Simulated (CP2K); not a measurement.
# A workflow on C6H14O2 (SMILES CCOCCOCC)

Wanted: a geometry optimisation (singlet C6H14O2, PM6), then energy and gradient (doublet [C6H14O2]−, PM6), then a structure relaxation (doublet [C6H14O2]−, PM6) of C6H14O2. 

The results are computed with CP2K 2026.2.

2 further runs of the same task are left out: 1 that didn't finish, 1 set aside as unsound or not needed.

**Measured values to compare with.**

From CRC Handbook of Chemistry and Physics, for the gas at 298.15 K: heat of formation -97.5 kcal/mol.

The results are compared with them further down.

## 1. Starting point

C6H14O2 has 22 atoms, charge 0, and is taken as a singlet. As SMILES, `CCOCCOCC`. The shape is that of a GFN2-xTB optimisation. This is one conformer, not always the lowest. The run starts from this shape.

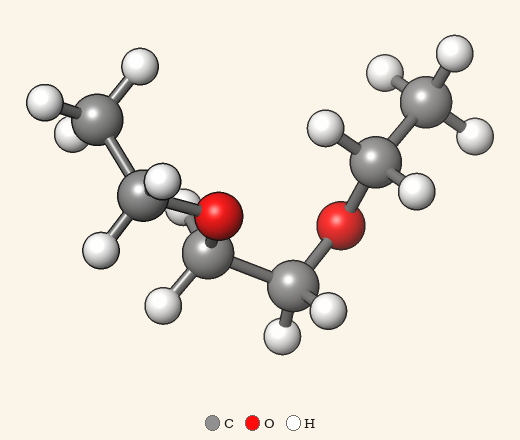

Viewed from a chosen angle; carbon grey, oxygen red, hydrogen white.

## 2. A geometry optimisation at PM6 (run 1)

File mol.inp:

```
&GLOBAL
  PROJECT_NAME mol
  RUN_TYPE GEO_OPT
  PRINT_LEVEL LOW
&END GLOBAL

&FORCE_EVAL
  METHOD QS
  &DFT
    CHARGE 0
    MULTIPLICITY 1
    &QS
      METHOD PM6
      EPS_DEFAULT 1.0E-10
      &SE
        &COULOMB
          CUTOFF [angstrom] 50
          RC_RANGE [angstrom] 0
        &END COULOMB
        &EXCHANGE
          CUTOFF [angstrom] 50
          RC_RANGE [angstrom] 0
        &END EXCHANGE
      &END SE
    &END QS
    &POISSON
      PERIODIC NONE
      POISSON_SOLVER ANALYTIC
    &END POISSON
    # SCF settings
    &SCF
      SCF_GUESS ATOMIC
      EPS_SCF 1.0E-06
      MAX_SCF 80
      ADDED_MOS 8
      &DIAGONALIZATION
        ALGORITHM STANDARD
      &END DIAGONALIZATION
      &MIXING
        METHOD DIRECT_P_MIXING
        ALPHA 0.4
      &END MIXING
    &END SCF
    &PRINT
      &MOMENTS
        PERIODIC F
        REFERENCE COM
        MAX_MOMENT 1
      &END MOMENTS
      &MULLIKEN OFF
      &END MULLIKEN
      &HIRSHFELD OFF
      &END HIRSHFELD
    &END PRINT
  &END DFT
  &SUBSYS
    &CELL
      ABC [angstrom] 12.8 12 15.4
      PERIODIC NONE
    &END CELL
    &COORD
      C      0.812230    -1.399160    -2.469140
      C      0.167650    -0.014190    -2.497450
      O     -0.135940     0.505050    -1.222720
      C     -1.226140    -0.114690    -0.575530
      C     -1.597330     0.690150     0.677350
      O     -0.877060     0.323030     1.821960
      C      0.480780     0.725780     1.809860
      C      1.126210     0.271400     3.108960
      H      1.139180    -1.666940    -3.470110
      H      1.674290    -1.392940    -1.806380
      H      0.108960    -2.152500    -2.122650
      H     -0.743150    -0.040080    -3.116390
      H      0.864680     0.708530    -2.930250
      H     -2.089500    -0.147290    -1.257900
      H     -0.980060    -1.141930    -0.273940
      H     -2.644680     0.502740     0.925930
      H     -1.458970     1.758350     0.455860
      H      1.000600     0.287020     0.948850
      H      0.536430     1.821330     1.713250
      H      0.597900     0.701050     3.955780
      H      2.165600     0.586650     3.137080
      H      1.078310    -0.811350     3.187580
    &END COORD
    &TOPOLOGY
      &CENTER_COORDINATES
      &END CENTER_COORDINATES
    &END TOPOLOGY
  &END SUBSYS
&END FORCE_EVAL

# ionic moves
&MOTION
  &GEO_OPT
    OPTIMIZER BFGS
    MAX_ITER 100
    MAX_FORCE 4.5E-04
    RMS_FORCE 3.0E-04
  &END GEO_OPT
  # extra output
  &PRINT
    &TRAJECTORY
      &EACH
        GEO_OPT 1
      &END EACH
    &END TRAJECTORY
    &FORCES ON
      &EACH
        GEO_OPT 1
      &END EACH
    &END FORCES
    &RESTART OFF
    &END RESTART
    &RESTART_HISTORY OFF
    &END RESTART_HISTORY
  &END PRINT
&END MOTION
```

Started as:

```console
$ OMP_NUM_THREADS=1 cp2k.psmp mol.inp > mol.out
```

Output:

```text
CP2K| version string:                                       CP2K version 2026.2
 CP2K| Input file name                                                   mol.inp

 GLOBAL| Basis set file name                                           BASIS_SET
 GLOBAL| Potential file name                                           POTENTIAL
 GLOBAL| Coordinate file name                                      __STD_INPUT__
 GLOBAL| Method name                                                        CP2K
 GLOBAL| Project name                                                        mol
 GLOBAL| Run type                                                        GEO_OPT
 GLOBAL| FFT library                                                       FFTW3
 GLOBAL| Diagonalization library                                       ScaLAPACK
 GLOBAL| Global print level                                                  LOW
 GLOBAL| Total number of message passing processes                             1
 GLOBAL| Number of threads for this process                                    1
 GLOBAL| CPU model name                                 Intel(R) Xeon(R) 6975P-C

 GENERATE|  Preliminary Number of Bonds generated:                             0
 GENERATE|  Achieved consistency in connectivity generation.

                                   2008 - 2015

 SEMIEMPIRICAL|                             Coulomb Integral cutoff/taper values
 SEMIEMPIRICAL| Cutoff [a.u.]                                             94.486
 SEMIEMPIRICAL| Taper  [a.u.]                                             94.486
 SEMIEMPIRICAL| Range  [a.u.]                                              0.000

 SEMIEMPIRICAL|                            Exchange Integral cutoff/taper values
 SEMIEMPIRICAL| Cutoff [a.u.]                                             94.486
 SEMIEMPIRICAL| Taper  [a.u.]                                             94.486
 SEMIEMPIRICAL| Range  [a.u.]                                              0.000

 TOTAL NUMBERS AND MAXIMUM NUMBERS

  Total number of            - Atomic kinds:                                   3
                             - Atoms:                                         22
                             - Shell sets:                                    30
                             - Shells:                                        30
                             - Primitive Cartesian functions:                180
                             - Cartesian basis functions:                     46
                             - Spherical basis functions:                     46

  Maximum angular momentum of the orbital basis functions:                     1

 SCF PARAMETERS         Density guess:                                    ATOMIC
                        --------------------------------------------------------
                        max_scf:                                              80
                        max_scf_history:                                       0
                        max_diis:                                              4
                        --------------------------------------------------------
                        eps_scf:                                        1.00E-06
                        eps_scf_history:                                0.00E+00
                        eps_diis:                                       1.00E-01
                        eps_eigval:                                     1.00E-05
                        --------------------------------------------------------
                        level_shift [a.u.]:                             0.000000
                        added MOs                                         8    0
                        --------------------------------------------------------
                        Mixing method:                           DIRECT_P_MIXING
                        --------------------------------------------------------
                        No outer SCF

 BFGS| Use rational function optimization for step estimation:                NO
 BFGS| Use model Hessian for initial guess:                                  YES
 BFGS| Restart Hessian:                                                       NO
 BFGS| Trust radius:                                                       0.472

 *******************************************************************************
 ***                     STARTING GEOMETRY OPTIMIZATION                      ***
 ***                                   BFGS                                  ***
 *******************************************************************************

 Extrapolation method: initial_guess

 Number of electrons:                                                         50
 Number of occupied orbitals:                                                 25
 Number of molecular orbitals:                                                33

 Number of orbital functions:                                                 46
 Number of independent orbital functions:                                     46

 SCF WAVEFUNCTION OPTIMIZATION

  Step     Update method      Time    Convergence         Total energy    Change
[... 88 lines left out ...]
 SE_DIPOLE| Moment [a.u.]          -0.03472788       0.20443692       0.76974502
[... 71 lines left out ...]
  Total energy [eV]:                                        -1508.64357217213183
[... 37 lines left out ...]
 OPT| RMS gradient is converged                                               NO
[... 71 lines left out ...]
 OPT| Convergence limit for maximum gradient                        0.0004500000
[... 69 lines left out ...]
 OPT| Maximum step size is converged                                          NO
[... 58 lines left out ...]
 SE_DIPOLE| Derivative [a.u.]       0.00000000       0.00000000       0.00000000
[... 72 lines left out ...]
 SE_DIPOLE| Dipole type                                             non-periodic
[... 63 lines left out ...]
  *** SCF run converged in     9 steps ***
[... 43 lines left out ...]
 OPT| Convergence limit for RMS gradient                            0.0003000000
[... 68 lines left out ...]
 OPT| RMS step size is converged                                              NO
[... 70 lines left out ...]
 OPT| Convergence limit for maximum step size                       0.0030000000
[... 56 lines left out ...]
 SE_DIPOLE| Moment [Debye]         -0.15143920       0.59188807       1.90013213
[... 70 lines left out ...]
  Heat of formation [kcal/mol]:                              -103.49050841025571
[... 53 lines left out ...]
  Step     Update method      Time    Convergence         Total energy    Change
[... 51 lines left out ...]
 OPT| Maximum gradient is converged                                           NO
[... 71 lines left out ...]
 OPT| Convergence limit for RMS step size                           0.0015000000
[... 61 lines left out ...]
 OPT| Total energy [hartree]                                      -55.4426656325
[... 65 lines left out ...]
 SE_DIPOLE| Moment [a.u.]          -0.11370065       0.31415957       0.74874421
[... 68 lines left out ...]
  Total energy [eV]:                                        -1508.67269238719769
[... 37 lines left out ...]
 OPT| RMS gradient is converged                                              YES
[... 69 lines left out ...]
 OPT| Convergence limit for maximum gradient                        0.0004500000
[... 67 lines left out ...]
 OPT| Maximum step size is converged                                          NO
[... 55 lines left out ...]
 SE_DIPOLE| Derivative [a.u.]       0.00000000       0.00000000       0.00000000
[... 71 lines left out ...]
 SE_DIPOLE| Dipole type                                             non-periodic
[... 63 lines left out ...]
  *** SCF run converged in     9 steps ***
[... 43 lines left out ...]
 OPT| Convergence limit for RMS gradient                            0.0003000000
[... 67 lines left out ...]
 OPT| RMS step size is converged                                              NO
[... 69 lines left out ...]
 OPT| Convergence limit for maximum step size                       0.0030000000
[... 56 lines left out ...]
 SE_DIPOLE| Moment [Debye]         -0.36783017       0.87847003       1.75309023
[... 71 lines left out ...]
  Heat of formation [kcal/mol]:                              -103.69982417079866
[... 53 lines left out ...]
  Step     Update method      Time    Convergence         Total energy    Change
[... 51 lines left out ...]
 OPT| Maximum gradient is converged                                          YES
[... 70 lines left out ...]
 OPT| Convergence limit for RMS step size                           0.0015000000
[... 61 lines left out ...]
 OPT| Total energy [hartree]                                      -55.4428862724
[... 65 lines left out ...]
 SE_DIPOLE| Moment [a.u.]          -0.15382439       0.35882502       0.68801791
[... 68 lines left out ...]
  Total energy [eV]:                                        -1508.67780388139090
[... 37 lines left out ...]
 OPT| RMS gradient is converged                                              YES
[... 69 lines left out ...]
 OPT| Convergence limit for maximum gradient                        0.0004500000
[... 67 lines left out ...]
 OPT| Maximum step size is converged                                          NO
[... 56 lines left out ...]
 SE_DIPOLE| Derivative [a.u.]       0.00000000       0.00000000       0.00000000
[... 72 lines left out ...]
 SE_DIPOLE| Dipole type                                             non-periodic
[... 63 lines left out ...]
  *** SCF run converged in     9 steps ***
[... 6 lines left out ...]
  Total energy [eV]:                                        -1508.67805795953541

  Atomic reference energy [eV]:                              1504.18070939857489
  Heat of formation [kcal/mol]:                              -103.71132982378441

 SE_DIPOLE| Dipole type                                             non-periodic
 SE_DIPOLE| Moment [a.u.]          -0.15429914       0.37061135       0.69043352
 SE_DIPOLE| Moment [Debye]         -0.39218926       0.94200000       1.75490679
 SE_DIPOLE| Derivative [a.u.]       0.00000000       0.00000000       0.00000000

 ENERGY| Total FORCE_EVAL ( QS ) energy [hartree]            -55.442900879737422

 OPT| **************************************************************************
 OPT| Step number                                                             54
 OPT| Optimization method                                                   BFGS
 OPT| Total energy [hartree]                                      -55.4429008797
 OPT| Effective energy change [hartree]                            -0.0000010652
 OPT| Predicted energy change [hartree]                            -0.0000006809
 OPT| Scaling factor                                                0.0000000000
 OPT| Step size                                                     0.0028287557
 OPT| Trust radius                                                  0.4724315332
 OPT| Decrease in energy                                                     YES
 OPT| Used time [s]                                                        0.036
 OPT|
 OPT| Maximum step size                                             0.0028287557
 OPT| Convergence limit for maximum step size                       0.0030000000
 OPT| Maximum step size is converged                                         YES
 OPT|
 OPT| RMS step size                                                 0.0011643883
 OPT| Convergence limit for RMS step size                           0.0015000000
 OPT| RMS step size is converged                                             YES
 OPT|
 OPT| Maximum gradient                                              0.0002209750
 OPT| Convergence limit for maximum gradient                        0.0004500000
 OPT| Maximum gradient is converged                                          YES
 OPT|
 OPT| RMS gradient                                                  0.0000775738
 OPT| Convergence limit for RMS gradient                            0.0003000000
 OPT| RMS gradient is converged                                              YES
 OPT| **************************************************************************
 OPT| Estimated peak process memory after this step [MiB]                    189

 *******************************************************************************
 ***                    GEOMETRY OPTIMIZATION COMPLETED                      ***
 *******************************************************************************

 write_final_structure: Optimization converged, writing XYZ file gladly:
  mol-FINAL-1_54.xyz

 write_final_structure: Optimization converged, writing CIF file gladly:
  mol-FINAL-1_54.cif

 write_final_structure: Done!

                    Reevaluating energy at the minimum

 Extrapolation method: ASPC

 Number of electrons:                                                         50
 Number of occupied orbitals:                                                 25
 Number of molecular orbitals:                                                33

 Number of orbital functions:                                                 46
 Number of independent orbital functions:                                     46

 SCF WAVEFUNCTION OPTIMIZATION

  Step     Update method      Time    Convergence         Total energy    Change
  ------------------------------------------------------------------------------
     1 P_Mix/Diag. 0.40E+00    0.0     0.00271444       -55.4428400361 -5.54E+01
     2 P_Mix/Diag. 0.40E+00    0.0     0.00210358       -55.4428570228 -1.70E-05
     3 DIIS/Diag.  0.28E-03    0.0     0.00280879       -55.4428702530 -1.32E-05
     4 DIIS/Diag.  0.52E-04    0.0     0.00011126       -55.4429008244 -3.06E-05
     5 DIIS/Diag.  0.91E-04    0.0     0.00007779       -55.4429007059  1.19E-07
     6 DIIS/Diag.  0.63E-04    0.0     0.00018298       -55.4429007947 -8.88E-08
     7 DIIS/Diag.  0.46E-06    0.0     0.00000088       -55.4429008797 -8.51E-08

  *** SCF run converged in     7 steps ***

  Core-core repulsion energy [eV]:                           5671.21377542981372
  Core Hamiltonian energy [eV]:                             -2445.83214593438379
  Two-electron integral energy [eV]:                        -9468.11937490959281
  Electronic energy [eV]:                                   -7179.89183338918065

  Total energy [eV]:                                        -1508.67805795936715

  Atomic reference energy [eV]:                              1504.18070939857489
  Heat of formation [kcal/mol]:                              -103.71132981990533

 SE_DIPOLE| Dipole type                                             non-periodic
 SE_DIPOLE| Moment [a.u.]          -0.15429914       0.37061017       0.69043350
 SE_DIPOLE| Moment [Debye]         -0.39218927       0.94199699       1.75490674
 SE_DIPOLE| Derivative [a.u.]       0.00000000       0.00000000       0.00000000

 ENERGY| Total FORCE_EVAL ( QS ) energy [hartree]            -55.442900879731155

 MEMORY| Estimated peak process memory [MiB]                                 190

 -------------------------------------------------------------------------------
 -                                                                             -
 -                                T I M I N G                                  -
 -                                                                             -
 -------------------------------------------------------------------------------
 SUBROUTINE                       CALLS  ASD         SELF TIME        TOTAL TIME
                                MAXIMUM       AVERAGE  MAXIMUM  AVERAGE  MAXIMUM
 CP2K                                 1  1.0    0.004    0.004    2.038    2.038
 cp_geo_opt                           1  2.0    0.000    0.000    2.029    2.029
 geoopt_bfgs                          1  3.0    0.012    0.012    2.029    2.029
 cp_eval_at                          56  4.0    0.008    0.008    1.934    1.934
 qs_forces                           55  5.0    0.005    0.005    1.903    1.903
 qs_energies                         56  6.0    0.003    0.003    1.620    1.620
 scf_env_do_scf                      56  7.0    0.002    0.002    1.411    1.411
 scf_env_do_scf_inner_loop          479  8.0    0.026    0.026    1.409    1.409
 qs_scf_new_mos                     479  9.0    0.005    0.005    0.937    0.937
 calculate_dm_sparse                534 10.0    0.003    0.003    0.535    0.535
 cp_dbcsr_plus_fm_fm_t              534 11.0    0.006    0.006    0.530    0.530
 rebuild_ks_matrix                  534  9.7    0.001    0.001    0.517    0.517
 build_se_fock_matrix               534 10.7    0.006    0.006    0.516    0.516
 qs_ks_update_qs_env                479  9.0    0.002    0.002    0.378    0.378
 dbcsr_multiply_generic             534 12.0    0.020    0.020    0.377    0.377
 -------------------------------------------------------------------------------

 -------------------------------------------------------------------------------
```

It took 3 s on 1 thread of Intel Xeon 6975P-C (Granite Rapids), shared host; peak memory 0.19 GiB.

The path in brief:

```
step  energy from the first frame kept (eV)  largest force (eV/Å)
   1                                 0.0000                0.6527
   4                                -0.0385                0.0792
   7                                -0.0484                0.0523
  10                                -0.0504                0.0285
  13                                -0.0535                0.0621
  16                                -0.0556                0.0246
  19                                -0.0563                0.0246
  22                                -0.0571                0.0232
  25                                -0.0584                0.0531
  28                                -0.0590                0.0173
  31                                -0.0593                0.0091
  34                                -0.0594                0.0123
  37                                -0.0595                0.0103
  40                                -0.0598                0.0220
  43                                -0.0604                0.0210
  46                                -0.0605                0.0119
  49                                -0.0607                0.0292
  52                                -0.0609                0.0143
  55                                -0.0610                0.0124
```

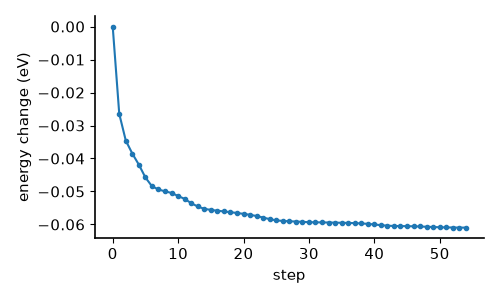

Energy along the run.

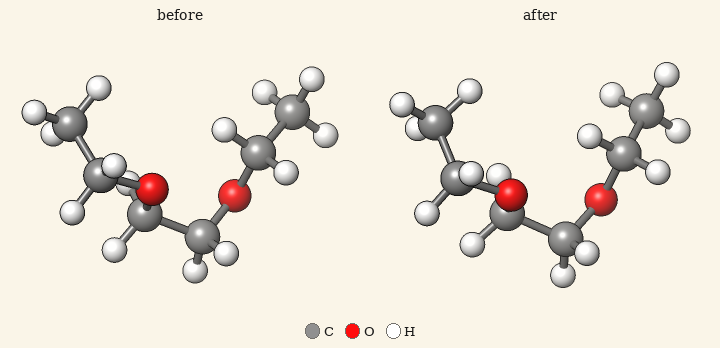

Before and after, at one scale.

After the run. Some bond lengths: C1–C2 1.521 Å, C2–O3 1.440 Å, O3–C4 1.449 Å, C4–C5 1.532 Å, C5–O6 1.435 Å, O6–C7 1.456 Å, C7–C8 1.518 Å, C1–H9 1.096 Å, C1–H10 1.098 Å, C1–H11 1.095 Å, C2–H12 1.104 Å, C2–H13 1.108 Å, C4–H14 1.101 Å, C4–H15 1.104 Å, C5–H16 1.106 Å, C5–H17 1.106 Å. Some angles: C1–C2–O3 112.1°, C2–O3–C4 115.2°, O3–C4–C5 104.0°, C4–C5–O6 111.0°, C5–O6–C7 114.1°, O6–C7–C8 104.1°, C1–C2–H12 112.2°, C1–C2–H13 112.0°, O3–C2–H12 109.6°, O3–C2–H13 100.8°.

(Part 1 of 3 ends here.)
